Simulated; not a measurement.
**LuCoSi: geometry relaxation (part 1 of 2)**

System: LuCoSi (Pnma, 12 atoms in the cell).
Method: DFT, PBEsol, plane waves, PAW, no spin polarisation.

The structure derives from a Materials Project entry.

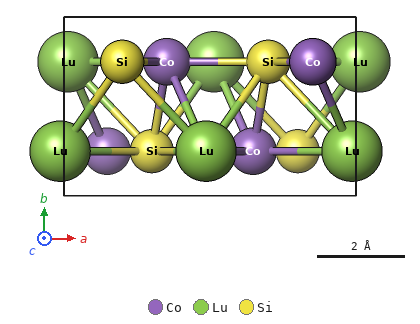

*The input geometry (ball-and-stick view of the cell of the calculation, along the c axis). An atom can appear more than once, as a periodic image.*

**The input**
```yaml
crystal:
  lattice:
    - [6.71875088, 0.0, 0.0]
    - [0.0, 4.11691339, 0.0]
    - [0.0, 0.0, 6.98173772]
  atoms:
    - { symbol: Co, position: [0.147639, 0.25, 0.059542] }
    - { symbol: Co, position: [0.647639, 0.25, 0.440458] }
    - { symbol: Co, position: [0.852361, 0.75, 0.940458] }
    - { symbol: Co, position: [0.352361, 0.75, 0.559542] }
    - { symbol: Lu, position: [0.986432, 0.25, 0.692658] }
    - { symbol: Lu, position: [0.486432, 0.25, 0.807342] }
    - { symbol: Lu, position: [0.013568, 0.75, 0.307342] }
    - { symbol: Lu, position: [0.513568, 0.75, 0.192658] }
    - { symbol: Si, position: [0.300606, 0.25, 0.39208] }
    - { symbol: Si, position: [0.800606, 0.25, 0.10792] }
    - { symbol: Si, position: [0.699394, 0.75, 0.60792] }
    - { symbol: Si, position: [0.199394, 0.75, 0.89208] }
basis:
  ecutwfc: 420
  ecutrho_ratio: 8
kpoints:
  mp_grid: { grid: [6, 8, 6] }
hamiltonian:
  xc: pbesol
scf:
  occupations: { method: gaussian, width: 0.05 }
  n_extra_bands: 4
output:
  forces: true
  eigenvalues: true
  stress: true
relax:
  adjacent_minimum: "off"
  f_tol: 0.005
  max_steps: 80
  cell: { stress_tol: 0.05 }
```

Hardware: 8 threads of Arm Neoverse V2, 24 GiB of memory available, shared host.

Launch command:
```bash
dft run input.yaml --threads 8 --pin off --max-ram 14336MiB --backend cpu --events-out ev --progress --plain --runs-dir out
```

**Log**
```
scf.n_extra_bands = 4 over 92 filled bands (N_el = 184.0): the run solves 96 bands
Engine: dft, aarch64-unknown-linux-gnu
Pseudopotentials: kind: paw
Pseudopotential: Co, paw, valence charge 17, recommended cutoff 420 eV (normal), Co.paw
Pseudopotential: Lu, paw, valence charge 25, recommended cutoff 420 eV (normal), Lu.paw
Pseudopotential: Si, paw, valence charge 4, recommended cutoff 420 eV (normal), Si.paw
Functional definition: PBEsol
  exchange = pbesol_x
  correlation = pbesol_c
Crystal: 12 atoms, lattice volume = 193.118 Å³
Basis set: ecut = 420 eV, 3785 PW (Γ), exchange–correlation on 128×80×144 points (8 copies of the dense FFT grid, shifted against one another)
Bands: 96, of which v1, the nominal top of the filled ones, is band 92 counted from 1 (91 counted from 0)
Symmetry: 8 space group operations
Space group: Pnma (ITA 62), of the structure as read, at distance tolerance 5.8e-5 Å
k-points: 80 of 288
Non-local potential: Co, projectors of the file, l = 0: 3, l = 1: 2, l = 2: 3, l = 3: 1
Non-local potential: Lu, projectors of the file, l = 0: 3, l = 1: 2, l = 2: 2, l = 3: 3
Non-local potential: Si, projectors of the file, l = 0: 2, l = 1: 2, l = 2: 2
PAW form: soft (Blöchl's): semilocal exchange-correlation on the pseudo side does not see the compensation charge
PAW frozen core: Co, regenerated for the run's functional, and the local potential with it (the file was generated under x = pbe(κ = 0.804, μ = 0.2195149727645171), c = pbe(β = 0.06672455060314922))
PAW frozen core: Lu, regenerated for the run's functional, and the local potential with it (the file was generated under x = pbe(κ = 0.804, μ = 0.2195149727645171), c = pbe(β = 0.06672455060314922))
PAW frozen core: Si, regenerated for the run's functional, and the local potential with it (the file was generated under x = pbe(κ = 0.804, μ = 0.2195149727645171), c = pbe(β = 0.06672455060314922))
PAW one-centre angular grid: Co, 590 points (default); XC on 64 Gauss nodes
PAW one-centre angular grid: Lu, 590 points (default); XC on 64 Gauss nodes
PAW one-centre angular grid: Si, 110 points (default); XC on 64 Gauss nodes
Initial density: superposition of atomic densities (neutral atoms: chi_scale 0, normalization atom), corrected by the library's trained network
Initial wavefunctions: pseudopotential atomic-orbital guess
Functional: x = pbesol(κ = 0.804, μ = 0.12345679012345678), c = pbesol(β = 0.046)
SCF iter   1: F=—  HF=-81313.620254 eV  |F-HF|=—  |Δ(HF+E_count)|=         —  Δρ=1.78e-2  dr2=4.55e-1  ethr=1.77e-3  ⟨swp⟩=6.6  Hψ=38553  notcnv=0
preconditioner: auto → Kerker (q_TF=auto, 2.706 Å⁻¹)  [metal: Δε(μ)=0.031 eV  Ē_g=7.884 eV  σ=0.050 eV  W_gap=0.33  n_scr=68 (ndim 8)  ℏωp=32.1 eV  f_vac=0.000  D(μ)=6.18/eV (n_scr^D=42)]
SCF iter   2: F=—  HF=-81313.578784 eV  |F-HF|=—  |Δ(HF+E_count)|=   4.15e-2  Δρ=2.26e-3  dr2=9.31e-3  ethr=2.47e-4  ⟨swp⟩=3.0  Hψ=17756  notcnv=0
SCF iter   3: F=—  HF=-81313.577695 eV  |F-HF|=—  |Δ(HF+E_count)|=   1.09e-3  Δρ=1.25e-3  dr2=3.32e-3  ethr=5.06e-6  ⟨swp⟩=2.5  Hψ=14969  notcnv=0
SCF iter   4: F=—  HF=-81313.577543 eV  |F-HF|=—  |Δ(HF+E_count)|=   1.52e-4  Δρ=9.47e-4  dr2=1.85e-3  ethr=1.81e-6  ⟨swp⟩=2.7  Hψ=18262  notcnv=0
SCF iter   5: F=—  HF=-81313.576671 eV  |F-HF|=—  |Δ(HF+E_count)|=   8.72e-4  Δρ=2.87e-4  dr2=1.28e-4  ethr=1.01e-6  ⟨swp⟩=3.0  Hψ=16005  notcnv=0
SCF iter   6: F=—  HF=-81313.576666 eV  |F-HF|=—  |Δ(HF+E_count)|=   5.59e-6  Δρ=4.47e-4  dr2=2.77e-4  ethr=6.98e-8  ⟨swp⟩=2.7  Hψ=16754  notcnv=0
SCF iter   7: F=—  HF=-81313.576640 eV  |F-HF|=—  |Δ(HF+E_count)|=   2.56e-5  Δρ=8.57e-5  dr2=9.99e-6  ethr=6.98e-8  ⟨swp⟩=2.0  Hψ=12708  notcnv=0
SCF iter   8: F=—  HF=-81313.576674 eV  |F-HF|=—  |Δ(HF+E_count)|=   3.33e-5  Δρ=1.91e-5  dr2=3.92e-7  ethr=5.43e-9  ⟨swp⟩=2.1  Hψ=14819  notcnv=0
SCF iter   9: F=-81313.576673 eV  HF=-81313.576673 eV  |F-HF|=2.06e-8  |Δ(HF+E_count)|=   8.83e-8  Δρ=6.44e-6  dr2=4.61e-8  ethr=5.43e-11  ⟨swp⟩=9.0  Hψ=52445  notcnv=0
SCF 1 converged in 9 iterations: F = -81313.576673 eV  dr2 = 4.61e-8
  greatest PAW one-centre occupation: 1.000 electrons in one spin orbital (limit 2), on the Co atom at site 2 (counted from 0), in its partial waves of l = 1
relax step   1: F+E_penalty+E_count = -81313.57667342 eV  Δ(F+E_penalty+E_count) = +0.000e0 eV  max|allowed force component| = 8.575e-2 eV/Å  Δτ_max = 0.0000 Å  P = -6.681 GPa  Ω = 193.118 Å³  (9 SCF iters, dr2 threshold 1.00e-7 eV, accepted)
Crystal: 12 atoms, lattice volume = 177.757 Å³
Basis set: ecut = 420 eV, 3507 PW (Γ), exchange–correlation on 128×80×144 points (8 copies of the dense FFT grid, shifted against one another)
Initial density: handed on by an earlier stage of this run
Initial wavefunctions: those handed on with the density
iter 1 solved again at ethr=1.60e-3 eV; its pass at ethr=3.10e-3 eV (dr2=2.94e0 eV) is discarded
SCF iter   1: F=—  HF=-81313.871917 eV  |F-HF|=—  |Δ(HF+E_count)|=         —  Δρ=4.30e-2  dr2=2.96e0  ethr=1.60e-3  ⟨swp⟩=1.0  Hψ=58543  notcnv=0
preconditioner: auto → Kerker (q_TF=auto, 2.744 Å⁻¹)  [metal: Δε(μ)=0.010 eV  Ē_g=7.852 eV  σ=0.050 eV  W_gap=0.12  n_scr=68 (ndim 8)  ℏωp=33.4 eV  f_vac=0.000  D(μ)=5.45/eV (n_scr^D=38)]
SCF iter   2: F=—  HF=-81313.663701 eV  |F-HF|=—  |Δ(HF+E_count)|=   2.08e-1  Δρ=6.78e-3  dr2=6.12e-2  ethr=1.60e-3  ⟨swp⟩=3.1  Hψ=9988  notcnv=0
SCF iter   3: F=—  HF=-81313.654231 eV  |F-HF|=—  |Δ(HF+E_count)|=   9.47e-3  Δρ=3.50e-3  dr2=2.50e-2  ethr=3.33e-5  ⟨swp⟩=2.9  Hψ=17922  notcnv=0  defer=2
SCF iter   4: F=—  HF=-81313.652364 eV  |F-HF|=—  |Δ(HF+E_count)|=   1.87e-3  Δρ=2.08e-3  dr2=7.10e-3  ethr=1.36e-5  ⟨swp⟩=3.9  Hψ=22372  notcnv=0  defer=2
SCF iter   5: F=—  HF=-81313.652030 eV  |F-HF|=—  |Δ(HF+E_count)|=   3.34e-4  Δρ=1.03e-3  dr2=1.87e-3  ethr=3.86e-6  ⟨swp⟩=3.6  Hψ=22444  notcnv=0  defer=2
SCF iter   6: F=—  HF=-81313.649638 eV  |F-HF|=—  |Δ(HF+E_count)|=   2.39e-3  Δρ=3.32e-4  dr2=2.09e-4  ethr=1.02e-6  ⟨swp⟩=3.5  Hψ=20688  notcnv=0  defer=2
SCF iter   7: F=—  HF=-81313.649664 eV  |F-HF|=—  |Δ(HF+E_count)|=   2.55e-5  Δρ=3.11e-4  dr2=1.33e-4  ethr=1.14e-7  ⟨swp⟩=2.8  Hψ=16865  notcnv=0  defer=2
SCF iter   8: F=-81313.649654 eV  HF=-81313.649654 eV  |F-HF|=2.72e-7  |Δ(HF+E_count)|=   1.01e-5  Δρ=2.12e-5  dr2=4.80e-7  ethr=6.52e-10  ⟨swp⟩=11.1  Hψ=70610  notcnv=0
SCF 2 converged in 8 iterations: F = -81313.649654 eV  dr2 = 4.80e-7
relax step   2: F+E_penalty+E_count = -81313.64965359 eV  Δ(F+E_penalty+E_count) = -7.298e-2 eV  max|allowed force component| = 4.543e-1 eV/Å  Δτ_max = 0.0620 Å  P = +4.351 GPa  Ω = 177.757 Å³  energy of the carried Pulay correction = +8.249e-3 eV  (8 SCF iters, dr2 threshold 1.20e-6 eV, accepted)
Crystal: 12 atoms, lattice volume = 183.741 Å³
Basis set: ecut = 420 eV, 3593 PW (Γ), exchange–correlation on 128×80×144 points (8 copies of the dense FFT grid, shifted against one another)
iter 1 solved again at ethr=3.42e-4 eV; its pass at ethr=3.10e-3 eV (dr2=6.29e-1 eV) is discarded
SCF iter   1: F=—  HF=-81313.865369 eV  |F-HF|=—  |Δ(HF+E_count)|=         —  Δρ=1.89e-2  dr2=6.30e-1  ethr=3.42e-4  ⟨swp⟩=2.0  Hψ=52739  notcnv=0
preconditioner: auto → Kerker (q_TF=auto, 2.729 Å⁻¹)  [metal: Δε(μ)=0.009 eV  Ē_g=7.823 eV  σ=0.050 eV  W_gap=0.10  n_scr=66 (ndim 8)  ℏωp=32.9 eV  f_vac=0.000  D(μ)=6.08/eV (n_scr^D=42)]
SCF iter   2: F=—  HF=-81313.818521 eV  |F-HF|=—  |Δ(HF+E_count)|=   4.68e-2  Δρ=3.29e-3  dr2=2.37e-2  ethr=3.42e-4  ⟨swp⟩=2.8  Hψ=11585  notcnv=0
SCF iter   3: F=—  HF=-81313.814388 eV  |F-HF|=—  |Δ(HF+E_count)|=   4.13e-3  Δρ=1.84e-3  dr2=1.05e-2  ethr=1.29e-5  ⟨swp⟩=2.2  Hψ=14340  notcnv=0
SCF iter   4: F=—  HF=-81313.814442 eV  |F-HF|=—  |Δ(HF+E_count)|=   5.41e-5  Δρ=1.19e-3  dr2=2.48e-3  ethr=5.71e-6  ⟨swp⟩=3.2  Hψ=18949  notcnv=0
SCF iter   5: F=—  HF=-81313.812228 eV  |F-HF|=—  |Δ(HF+E_count)|=   2.21e-3  Δρ=4.18e-4  dr2=4.93e-4  ethr=1.35e-6  ⟨swp⟩=3.1  Hψ=19029  notcnv=0  defer=1
SCF iter   6: F=—  HF=-81313.812093 eV  |F-HF|=—  |Δ(HF+E_count)|=   1.34e-4  Δρ=3.16e-4  dr2=1.55e-4  ethr=2.68e-7  ⟨swp⟩=2.0  Hψ=15370  notcnv=0  defer=1
SCF iter   7: F=—  HF=-81313.812081 eV  |F-HF|=—  |Δ(HF+E_count)|=   1.26e-5  Δρ=2.15e-4  dr2=5.86e-5  ethr=8.43e-8  ⟨swp⟩=2.2  Hψ=14653  notcnv=0  defer=1
SCF iter   8: F=—  HF=-81313.812078 eV  |F-HF|=—  |Δ(HF+E_count)|=   2.67e-6  Δρ=6.00e-5  dr2=3.98e-6  ethr=3.18e-8  ⟨swp⟩=2.1  Hψ=11050  notcnv=0  defer=1
SCF iter   9: F=-81313.812078 eV  HF=-81313.812078 eV  |F-HF|=5.17e-8  |Δ(HF+E_count)|=   2.62e-7  Δρ=7.01e-6  dr2=7.96e-8  ethr=6.52e-10  ⟨swp⟩=9.0  Hψ=53382  notcnv=0
SCF 3 converged in 9 iterations: F = -81313.812078 eV  dr2 = 7.96e-8
  greatest PAW one-centre occupation: 1.000 electrons in one spin orbital (limit 2), on the Co atom at site 3 (counted from 0), in its partial waves of l = 1
relax step   3: F+E_penalty+E_count = -81313.81207780 eV  Δ(F+E_penalty+E_count) = -1.624e-1 eV  max|allowed force component| = 7.342e-2 eV/Å  Δτ_max = 0.0510 Å  P = -0.534 GPa  Ω = 183.741 Å³  energy of the carried Pulay correction = +4.956e-3 eV  (9 SCF iters, dr2 threshold 1.20e-6 eV, accepted)
Crystal: 12 atoms, lattice volume = 183.207 Å³
iter 1 solved again at ethr=7.28e-7 eV; its pass at ethr=3.10e-3 eV (dr2=1.34e-3 eV) is discarded
SCF iter   1: F=—  HF=-81313.815464 eV  |F-HF|=—  |Δ(HF+E_count)|=         —  Δρ=1.17e-3  dr2=1.36e-3  ethr=7.28e-7  ⟨swp⟩=3.2  Hψ=48060  notcnv=0
preconditioner: auto → Kerker (q_TF=auto, 2.730 Å⁻¹)  [metal: Δε(μ)=0.005 eV  Ē_g=7.845 eV  σ=0.050 eV  W_gap=0.05  n_scr=66 (ndim 8)  ℏωp=32.9 eV  f_vac=0.000  D(μ)=6.48/eV (n_scr^D=46)]
SCF iter   2: F=—  HF=-81313.815221 eV  |F-HF|=—  |Δ(HF+E_count)|=   2.44e-4  Δρ=4.97e-4  dr2=2.50e-4  ethr=7.28e-7  ⟨swp⟩=2.0  Hψ=13529  notcnv=0
SCF iter   3: F=—  HF=-81313.815185 eV  |F-HF|=—  |Δ(HF+E_count)|=   3.55e-5  Δρ=1.92e-4  dr2=5.68e-5  ethr=1.36e-7  ⟨swp⟩=2.1  Hψ=14918  notcnv=0
SCF iter   4: F=—  HF=-81313.815180 eV  |F-HF|=—  |Δ(HF+E_count)|=   5.33e-6  Δρ=9.56e-5  dr2=1.36e-5  ethr=3.09e-8  ⟨swp⟩=3.6  Hψ=21236  notcnv=0
SCF iter   5: F=—  HF=-81313.815171 eV  |F-HF|=—  |Δ(HF+E_count)|=   8.78e-6  Δρ=6.42e-5  dr2=7.01e-6  ethr=7.37e-9  ⟨swp⟩=3.0  Hψ=16852  notcnv=0
SCF iter   6: F=-81313.815168 eV  HF=-81313.815168 eV  |F-HF|=1.81e-7  |Δ(HF+E_count)|=   2.71e-6  Δρ=1.46e-5  dr2=3.70e-7  ethr=6.52e-10  ⟨swp⟩=7.3  Hψ=56790  notcnv=0
SCF 4 converged in 6 iterations: F = -81313.815168 eV  dr2 = 3.70e-7
relax step   4: F+E_penalty+E_count = -81313.81516804 eV  Δ(F+E_penalty+E_count) = -3.090e-3 eV  max|allowed force component| = 5.186e-2 eV/Å  Δτ_max = 0.0060 Å  P = -0.088 GPa  Ω = 183.207 Å³  energy of the carried Pulay correction = +5.245e-3 eV  (6 SCF iters, dr2 threshold 1.20e-6 eV, accepted)
Crystal: 12 atoms, lattice volume = 183.055 Å³
Basis set: ecut = 420 eV, 3585 PW (Γ), exchange–correlation on 128×80×144 points (8 copies of the dense FFT grid, shifted against one another)
iter 1 solved again at ethr=1.48e-6 eV; its pass at ethr=3.10e-3 eV (dr2=2.72e-3 eV) is discarded
SCF iter   1: F=—  HF=-81313.817540 eV  |F-HF|=—  |Δ(HF+E_count)|=         —  Δρ=1.82e-3  dr2=2.70e-3  ethr=1.48e-6  ⟨swp⟩=3.0  Hψ=41986  notcnv=0
preconditioner: auto → Kerker (q_TF=auto, 2.731 Å⁻¹)  [metal: Δε(μ)=0.008 eV  Ē_g=7.843 eV  σ=0.050 eV  W_gap=0.08  n_scr=66 (ndim 8)  ℏωp=32.9 eV  f_vac=0.000  D(μ)=6.22/eV (n_scr^D=46)]
SCF iter   2: F=—  HF=-81313.816732 eV  |F-HF|=—  |Δ(HF+E_count)|=   8.08e-4  Δρ=9.66e-4  dr2=1.18e-3  ethr=1.47e-6  ⟨swp⟩=1.8  Hψ=7803  notcnv=0
SCF iter   3: F=—  HF=-81313.816430 eV  |F-HF|=—  |Δ(HF+E_count)|=   3.02e-4  Δρ=2.83e-4  dr2=5.64e-5  ethr=6.43e-7  ⟨swp⟩=2.0  Hψ=15049  notcnv=0
SCF iter   4: F=—  HF=-81313.816448 eV  |F-HF|=—  |Δ(HF+E_count)|=   1.87e-5  Δρ=1.41e-4  dr2=3.12e-5  ethr=3.07e-8  ⟨swp⟩=3.0  Hψ=20100  notcnv=0
SCF iter   5: F=—  HF=-81313.816423 eV  |F-HF|=—  |Δ(HF+E_count)|=   2.55e-5  Δρ=8.90e-5  dr2=9.45e-6  ethr=1.70e-8  ⟨swp⟩=3.1  Hψ=16811  notcnv=0
SCF iter   6: F=—  HF=-81313.816417 eV  |F-HF|=—  |Δ(HF+E_count)|=   5.42e-6  Δρ=3.66e-5  dr2=1.57e-6  ethr=5.13e-9  ⟨swp⟩=3.5  Hψ=19934  notcnv=0
SCF iter   7: F=-81313.816417 eV  HF=-81313.816417 eV  |F-HF|=5.41e-8  |Δ(HF+E_count)|=   4.97e-7  Δρ=8.39e-6  dr2=7.77e-8  ethr=9.13e-11  ⟨swp⟩=7.2  Hψ=57325  notcnv=0
SCF 5 converged in 7 iterations: F = -81313.816417 eV  dr2 = 7.77e-8
relax step   5: F+E_penalty+E_count = -81313.81641674 eV  Δ(F+E_penalty+E_count) = -1.249e-3 eV  max|allowed force component| = 8.352e-3 eV/Å  Δτ_max = 0.0115 Å  P = -0.015 GPa  Ω = 183.055 Å³  energy of the carried Pulay correction = +5.328e-3 eV  (7 SCF iters, dr2 threshold 1.68e-7 eV, accepted)
Crystal: 12 atoms, lattice volume = 183.035 Å³
iter 1 solved again at ethr=8.20e-8 eV; its pass at ethr=3.10e-3 eV (dr2=1.51e-4 eV) is discarded
SCF iter   1: F=—  HF=-81313.816415 eV  |F-HF|=—  |Δ(HF+E_count)|=         —  Δρ=2.82e-4  dr2=1.49e-4  ethr=8.20e-8  ⟨swp⟩=3.0  Hψ=48037  notcnv=0
preconditioner: auto → Kerker (q_TF=auto, 2.731 Å⁻¹)  [metal: Δε(μ)=0.010 eV  Ē_g=7.846 eV  σ=0.050 eV  W_gap=0.12  n_scr=66 (ndim 8)  ℏωp=32.9 eV  f_vac=0.000  D(μ)=6.29/eV (n_scr^D=46)]
SCF iter   2: F=—  HF=-81313.816409 eV  |F-HF|=—  |Δ(HF+E_count)|=   5.66e-6  Δρ=1.24e-4  dr2=4.10e-5  ethr=8.09e-8  ⟨swp⟩=1.7  Hψ=8123  notcnv=0
SCF iter   3: F=—  HF=-81313.816396 eV  |F-HF|=—  |Δ(HF+E_count)|=   1.36e-5  Δρ=5.40e-5  dr2=6.14e-6  ethr=2.23e-8  ⟨swp⟩=2.0  Hψ=14992  notcnv=0
SCF iter   4: F=—  HF=-81313.816457 eV  |F-HF|=—  |Δ(HF+E_count)|=   6.17e-5  Δρ=2.61e-5  dr2=1.06e-6  ethr=3.34e-9  ⟨swp⟩=2.2  Hψ=15056  notcnv=0
SCF iter   5: F=—  HF=-81313.816457 eV  |F-HF|=—  |Δ(HF+E_count)|=   1.70e-7  Δρ=6.58e-6  dr2=7.65e-8  ethr=5.78e-10  ⟨swp⟩=2.0  Hψ=13079  notcnv=0
SCF iter   6: F=—  HF=-81313.816457 eV  |F-HF|=—  |Δ(HF+E_count)|=   1.59e-8  Δρ=2.78e-6  dr2=1.77e-8  ethr=4.16e-11  ⟨swp⟩=2.0  Hψ=14984  notcnv=0
SCF iter   7: F=-81313.816457 eV  HF=-81313.816457 eV  |F-HF|=3.13e-9  |Δ(HF+E_count)|=   3.17e-9  Δρ=1.21e-6  dr2=1.54e-9  ethr=6.26e-12  ⟨swp⟩=6.3  Hψ=45734  notcnv=0
SCF 6 converged in 7 iterations: F = -81313.816457 eV  dr2 = 1.54e-9
relax step   6: F+E_penalty+E_count = -81313.81645720 eV  Δ(F+E_penalty+E_count) = -4.046e-5 eV  max|allowed force component| = 3.986e-3 eV/Å  Δτ_max = 0.0012 Å  P = +0.007 GPa  Ω = 183.035 Å³  energy of the carried Pulay correction = +5.338e-3 eV  (7 SCF iters, dr2 threshold 1.15e-8 eV, accepted)
Initial wavefunctions: pseudopotential atomic-orbital guess (no wavefunctions were taken with the density)
iter 1 solved again at ethr=1.40e-7 eV; its pass at ethr=3.10e-3 eV (dr2=2.57e-4 eV) is discarded
SCF iter   1: F=—  HF=-81313.812171 eV  |F-HF|=—  |Δ(HF+E_count)|=         —  Δρ=1.70e-4  dr2=8.03e-6  ethr=1.40e-7  ⟨swp⟩=5.8  Hψ=77592  notcnv=0
preconditioner: auto → Kerker (q_TF=auto, 2.731 Å⁻¹)  [metal: Δε(μ)=0.010 eV  Ē_g=7.847 eV  σ=0.050 eV  W_gap=0.11  n_scr=66 (ndim 8)  ℏωp=32.9 eV  f_vac=0.000  D(μ)=6.28/eV (n_scr^D=46)]
SCF iter   2: F=—  HF=-81313.812200 eV  |F-HF|=—  |Δ(HF+E_count)|=   2.97e-5  Δρ=1.31e-4  dr2=1.22e-5  ethr=4.36e-9  ⟨swp⟩=3.3  Hψ=18806  notcnv=0
SCF iter   3: F=—  HF=-81313.812200 eV  |F-HF|=—  |Δ(HF+E_count)|=   6.61e-7  Δρ=2.41e-5  dr2=3.91e-7  ethr=4.36e-9  ⟨swp⟩=3.0  Hψ=16229  notcnv=0
SCF iter   4: F=—  HF=-81313.812199 eV  |F-HF|=—  |Δ(HF+E_count)|=   1.19e-6  Δρ=2.78e-5  dr2=8.35e-7  ethr=2.12e-10  ⟨swp⟩=4.1  Hψ=22768  notcnv=0
SCF iter   5: F=—  HF=-81313.812198 eV  |F-HF|=—  |Δ(HF+E_count)|=   1.63e-7  Δρ=5.28e-6  dr2=3.50e-8  ethr=2.12e-10  ⟨swp⟩=3.2  Hψ=16000  notcnv=0
SCF iter   6: F=—  HF=-81313.812198 eV  |F-HF|=—  |Δ(HF+E_count)|=   2.48e-8  Δρ=4.33e-6  dr2=3.38e-8  ethr=1.90e-11  ⟨swp⟩=2.9  Hψ=16086  notcnv=0
SCF iter   7: F=-81313.812198 eV  HF=-81313.812198 eV  |F-HF|=2.04e-10  |Δ(HF+E_count)|=   2.24e-9  Δρ=2.85e-7  dr2=1.05e-10  ethr=1.00e-12  ⟨swp⟩=7.0  Hψ=55041  notcnv=0
SCF 7 converged in 7 iterations: F = -81313.812198 eV  dr2 = 1.05e-10
relax step   7: F+E_penalty+E_count = -81313.81219848 eV  Δ(F+E_penalty+E_count) = +4.259e-3 eV  max|allowed force component| = 3.998e-3 eV/Å  Δτ_max = 0.0000 Å  P = -0.021 GPa  Ω = 183.035 Å³  stress off target by 4.34e-2 GPa  SCF on the basis re-selected at this cell (its energy is not comparable with the rows above)  (7 SCF iters)
```

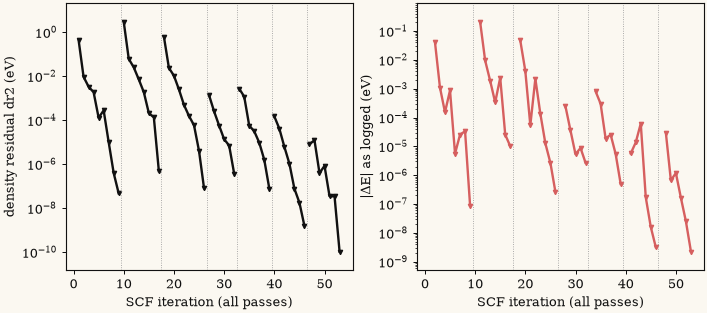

*Convergence of the self-consistent field: density residual dr2 and size of the energy change against the SCF iteration. The dotted lines part the SCF passes of the relaxation: geometry steps, rejected trials and re-solves on a re-selected basis.*

The 7 passes take 6 to 9 iterations each, 53 in all.

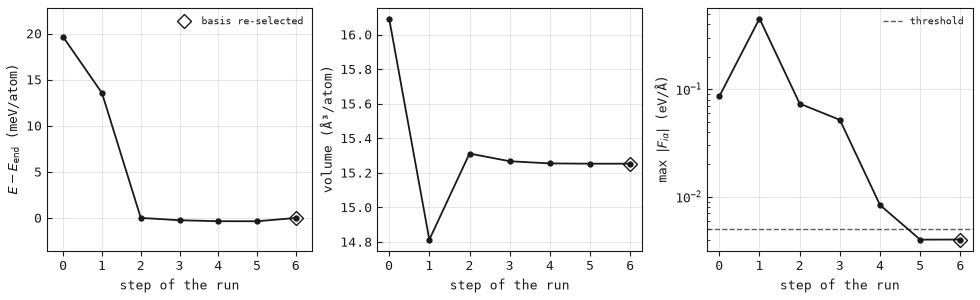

*Progress of the relaxation, step by step (the first geometry is step 0 here and step 1 in the log).*

The run behind this (12 atoms in its input) needed 2 min on 8 threads of Arm Neoverse V2. The machine was shared, so the time is rough. The program was a development build.
